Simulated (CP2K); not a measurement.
**CHCl2F (dichlorofluoromethane) at BLYP-D3(BJ)/DZVP-MOLOPT-SR-GTH (core potential)**

Aim: the vertical singlet–triplet gap of CHCl2F (dichlorofluoromethane) at BLYP-D3(BJ)/DZVP-MOLOPT-SR-GTH (core potential), from 2 runs. 

The calculation is run with CP2K 2026.2.

2 further runs of the same task are left out: 1 that didn't finish, 1 set aside as unsound or not needed.

**What was measured.**

From NIST CCCBDB, for the gas: dipole moment 1.29 D.

The results are compared with them further down.

## 1. Starting point

The species is CHCl2F (5 atoms), meant as a singlet with charge 0. SMILES: `FC(Cl)Cl`. The coordinates come from a PBE0-D4/def2-TZVP relaxation.

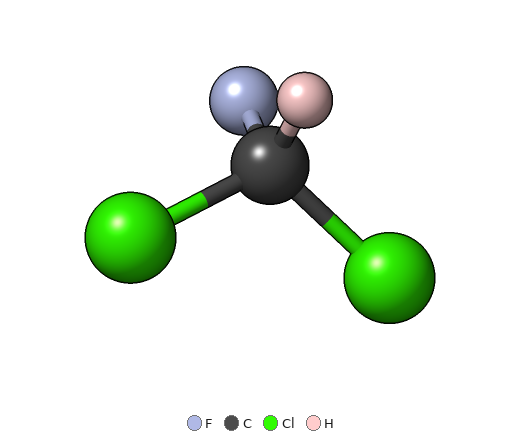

Viewed from a chosen angle; fluorine light blue, carbon dark grey, chlorine green, hydrogen pink.

## 2. The energy at BLYP-D3(BJ)/DZVP-MOLOPT-SR-GTH (core potential)

File molecule.xyz:

```xyz
5

F     -0.590600     0.132500     1.230400
C      0.006400     0.099400     0.030700
Cl     1.459900    -0.886800     0.126900
Cl    -1.120400    -0.525200    -1.167100
H      0.294600     1.106400    -0.262500
```

File molecule.inp:

```
&GLOBAL
  PROJECT_NAME molecule
  RUN_TYPE ENERGY
  PRINT_LEVEL MEDIUM
&END GLOBAL

&FORCE_EVAL
  METHOD Quickstep
  &DFT
    BASIS_SET_FILE_NAME BASIS_MOLOPT
    POTENTIAL_FILE_NAME GTH_POTENTIALS
    &QS
      METHOD GPW
      EPS_DEFAULT 1.0E-10
    &END QS
    &MGRID
      CUTOFF 400
      REL_CUTOFF 50
      NGRIDS 4
    &END MGRID
    &POISSON
      PERIODIC NONE
      POISSON_SOLVER MULTIPOLE
    &END POISSON
    &SCF
      SCF_GUESS ATOMIC
      EPS_SCF 1.0E-06
      MAX_SCF 40
      &OT
        MINIMIZER DIIS
        PRECONDITIONER FULL_SINGLE_INVERSE
      &END OT
      &OUTER_SCF
        EPS_SCF 1.0E-06
        MAX_SCF 8
      &END OUTER_SCF
    &END SCF
    &XC
      &XC_FUNCTIONAL BLYP
      &END XC_FUNCTIONAL
      &VDW_POTENTIAL
        POTENTIAL_TYPE PAIR_POTENTIAL
        &PAIR_POTENTIAL
          TYPE DFTD3(BJ)
          PARAMETER_FILE_NAME dftd3.dat
          REFERENCE_FUNCTIONAL BLYP
          R_CUTOFF 15
        &END PAIR_POTENTIAL
      &END VDW_POTENTIAL
    &END XC
    &PRINT
      &MOMENTS
        PERIODIC F
        REFERENCE COM
        MAX_MOMENT 1
      &END MOMENTS
      &MO_CUBES
        NLUMO 5
        NHOMO -1
        WRITE_CUBE F
      &END MO_CUBES
      &HIRSHFELD OFF
      &END HIRSHFELD
    &END PRINT
  &END DFT
  &SUBSYS
    &CELL
      ABC 9.6 9 9.4
      PERIODIC NONE
    &END CELL
    &TOPOLOGY
      COORD_FILE_NAME molecule.xyz
      COORD_FILE_FORMAT XYZ
      &CENTER_COORDINATES
      &END CENTER_COORDINATES
    &END TOPOLOGY
    &KIND F
      BASIS_SET DZVP-MOLOPT-SR-GTH-q7
      POTENTIAL GTH-BLYP-q7
    &END KIND
    &KIND C
      BASIS_SET DZVP-MOLOPT-SR-GTH-q4
      POTENTIAL GTH-BLYP-q4
    &END KIND
    &KIND Cl
      BASIS_SET DZVP-MOLOPT-SR-GTH-q7
      POTENTIAL GTH-BLYP-q7
    &END KIND
    &KIND H
      BASIS_SET DZVP-MOLOPT-SR-GTH-q1
      POTENTIAL GTH-BLYP-q1
    &END KIND
  &END SUBSYS
&END FORCE_EVAL
```

Command:

```sh
$ OMP_NUM_THREADS=1 cp2k.psmp molecule.inp > molecule.out
```

Standard output:

```text
CP2K| version string:                                       CP2K version 2026.2
[...]
 GLOBAL| Method name                                                        CP2K
[...]
 GLOBAL| Run type                                                         ENERGY
[...]
 DFT| Spin restricted Kohn-Sham (RKS) calculation                            RKS
 DFT| Multiplicity                                                             1
[...]
 DFT| Charge                                                                   0
[...]
 FUNCTIONAL| BECKE88:
 FUNCTIONAL| LYP:
[...]
 QS| Method:                                                                 GPW
[...]
 QS| Density cutoff [a.u.]:                                                200.0
[...]
 QS| Relative density cutoff [a.u.]:                                        25.0
[...]
                             - Atoms:                                          5
[...]
                             - Spherical basis functions:                     57
[...]
 Number of electrons:                                                         26
[...]
     1 OT DIIS     0.80E-01    0.9     0.15046903       -58.4118497901 -5.84E+01
[...]
    39 OT DIIS     0.80E-01    0.9     0.00000079       -60.3685523522 -2.19E-10
  *** SCF run converged in    39 steps ***
[...]
  Overlap energy of the core charge distribution:               0.00000033417481
  Self energy of the core charge distribution:               -146.82908347529363
  Core Hamiltonian energy:                                     38.40563153808358
  Hartree energy:                                              60.53965711104637
  Exchange-correlation energy:                                -12.47616944725120
  Dispersion energy:                                           -0.00858841300035
  Total energy:                                               -60.36855235224041
[...]
                     Mulliken Population Analysis
 #  Atom  Element  Kind  Atomic population                           Net charge
       1     F        1          7.111388                             -0.111388
       2     C        2          4.014525                             -0.014525
       3     Cl       3          6.987765                              0.012235
       4     Cl       3          6.987864                              0.012136
       5     H        4          0.898458                              0.101542
 # Total charge                             26.000000                 -0.000000
[...]
  Dipole moment [Debye]
    X=  0.3872834E+00 Y=  0.9239834E+00 Z= -0.5075481E+00  Total=      1.1230934
[...]
 HOMO - LUMO gap [eV] :    6.256778
 ENERGY| Total FORCE_EVAL ( QS ) energy [hartree]            -60.368552352240414
[...]
```

Run time: 40 s. Hardware: 1 thread of Intel Xeon Platinum 8488C (Sapphire Rapids), shared host; peak memory 0.8 GiB.

## 3. The triplet at the same level

molecule.xyz is that of step 2.

File run.inp:

```
&FORCE_EVAL
  METHOD Quickstep
  &DFT
    BASIS_SET_FILE_NAME BASIS_MOLOPT
    POTENTIAL_FILE_NAME GTH_POTENTIALS
    CHARGE 0
    MULTIPLICITY 3
    UKS T
    &QS
      METHOD GPW
      EPS_DEFAULT 1.0E-10
    &END QS
    &MGRID
      CUTOFF 400
      REL_CUTOFF 50
      NGRIDS 4
    &END MGRID
    &POISSON
      PERIODIC NONE
      POISSON_SOLVER MULTIPOLE
    &END POISSON
    &SCF
      SCF_GUESS ATOMIC
      EPS_SCF 1.0E-06
      MAX_SCF 40
      &OT ON
        MINIMIZER CG
        PRECONDITIONER FULL_ALL
      &END OT
      &OUTER_SCF
        EPS_SCF 1.0E-06
        MAX_SCF 8
      &END OUTER_SCF
    &END SCF
    &XC
      &XC_FUNCTIONAL BLYP
      &END XC_FUNCTIONAL
      &VDW_POTENTIAL
        POTENTIAL_TYPE PAIR_POTENTIAL
        &PAIR_POTENTIAL
          TYPE DFTD3(BJ)
          PARAMETER_FILE_NAME dftd3.dat
          REFERENCE_FUNCTIONAL BLYP
          R_CUTOFF 15
        &END PAIR_POTENTIAL
      &END VDW_POTENTIAL
    &END XC
    &PRINT
      &MOMENTS
        PERIODIC F
        REFERENCE COM
        MAX_MOMENT 1
      &END MOMENTS
      &MO_CUBES
        NLUMO 1
        NHOMO -1
        WRITE_CUBE F
      &END MO_CUBES
      &HIRSHFELD OFF
      &END HIRSHFELD
    &END PRINT
  &END DFT
  &SUBSYS
    &CELL
      ABC [angstrom] 9.6 9 9.4
      PERIODIC NONE
    &END CELL
    &TOPOLOGY
      COORD_FILE_NAME molecule.xyz
      COORD_FILE_FORMAT XYZ
      &CENTER_COORDINATES
      &END CENTER_COORDINATES
    &END TOPOLOGY
    &KIND F
      BASIS_SET DZVP-MOLOPT-SR-GTH-q7
      POTENTIAL GTH-BLYP-q7
    &END KIND
    &KIND C
      BASIS_SET DZVP-MOLOPT-SR-GTH-q4
      POTENTIAL GTH-BLYP-q4
    &END KIND
    &KIND Cl
      BASIS_SET DZVP-MOLOPT-SR-GTH-q7
      POTENTIAL GTH-BLYP-q7
    &END KIND
    &KIND H
      BASIS_SET DZVP-MOLOPT-SR-GTH-q1
      POTENTIAL GTH-BLYP-q1
    &END KIND
  &END SUBSYS
&END FORCE_EVAL

&GLOBAL
  PROJECT run
  RUN_TYPE ENERGY
  PRINT_LEVEL MEDIUM
&END GLOBAL
```

Command:

```sh
$ OMP_NUM_THREADS=1 cp2k.psmp -i run.inp > run.out 2>&1
```

Standard output:

```text
CP2K| version string:                                       CP2K version 2026.2
[...]
 GLOBAL| Method name                                                        CP2K
[...]
 GLOBAL| Run type                                                         ENERGY
[...]
 DFT| Spin unrestricted (spin-polarized) Kohn-Sham calculation               UKS
 DFT| Multiplicity                                                             3
[...]
 DFT| Charge                                                                   0
[...]
 FUNCTIONAL| BECKE88:
 FUNCTIONAL| LYP:
[...]
 QS| Method:                                                                 GPW
[...]
 QS| Density cutoff [a.u.]:                                                200.0
[...]
 QS| Relative density cutoff [a.u.]:                                        25.0
[...]
                             - Atoms:                                          5
[...]
                             - Spherical basis functions:                     57
[...]
 Number of electrons:                                                         14
[...]
     1 OT CG       0.15E+00    2.8     0.08096811       -58.5618213688 -5.86E+01
[...]
    18 OT CG       0.14E+00    1.9     0.00000096       -60.1451509213 -3.06E-10
  *** SCF run converged in    18 steps ***
[...]
  Overlap energy of the core charge distribution:               0.00000033417481
  Self energy of the core charge distribution:               -146.82908347529363
  Core Hamiltonian energy:                                     38.74818862528183
  Hartree energy:                                              60.45358627868120
  Exchange-correlation energy:                                -12.50925427117197
  Dispersion energy:                                           -0.00858841300035
  Total energy:                                               -60.14515092132811
[...]
                     Mulliken Population Analysis
 #  Atom  Element  Kind  Atomic population (alpha,beta) Net charge  Spin moment
       1     F        1         3.576712     3.565930    -0.142642     0.010783
       2     C        2         2.271106     1.809193    -0.080298     0.461913
       3     Cl       3         3.846770     3.085587     0.067643     0.761182
       4     Cl       3         3.846008     3.085769     0.068223     0.760239
       5     H        4         0.459405     0.453521     0.087074     0.005884
 # Total charge and spin       14.000000    12.000000    -0.000000     2.000000
[...]
  Dipole moment [Debye]
    X=  0.3925885E+00 Y=  0.6572094E+00 Z= -0.6080586E+00  Total=      0.9776427
[...]
 HOMO - LUMO gap [eV] :    0.338857
 ENERGY| Total FORCE_EVAL ( QS ) energy [hartree]            -60.145150921328110
[...]
```

Run time: 3.4 min. Hardware: 1 thread of Intel Xeon Platinum 8488C (Sapphire Rapids), shared host; peak memory 1 GiB.

## 4. Results

Level: BLYP-D3(BJ)/DZVP-MOLOPT-SR-GTH (core potential).

```
                                        quantity          value
                           singlet: total energy   -60.36855 Eh
                          singlet: dipole moment         1.12 D
                            singlet: HOMO energy       -7.35 eV
                            singlet: LUMO energy       -1.10 eV
                          singlet: HOMO–LUMO gap        6.26 eV
                      singlet: dispersion energy  -22.55 kJ/mol
                           triplet: total energy   -60.14515 Eh
                          triplet: dipole moment         0.98 D
     triplet: HOMO energy (highest over α and β)       -1.29 eV
                      triplet: dispersion energy  -22.55 kJ/mol
                                   triplet: ⟨S²⟩          2.004
vertical energy of the triplet above the singlet       6.079 eV
```

What this shows: At this shape the triplet lies 6.08 eV (140 kcal/mol) above the singlet. At BLYP-D3(BJ)/DZVP-MOLOPT-SR-GTH: Experiment gives 1.29 D for the dipole moment (NIST CCCBDB), so the computed value is 0.17 D (13 %) too low.
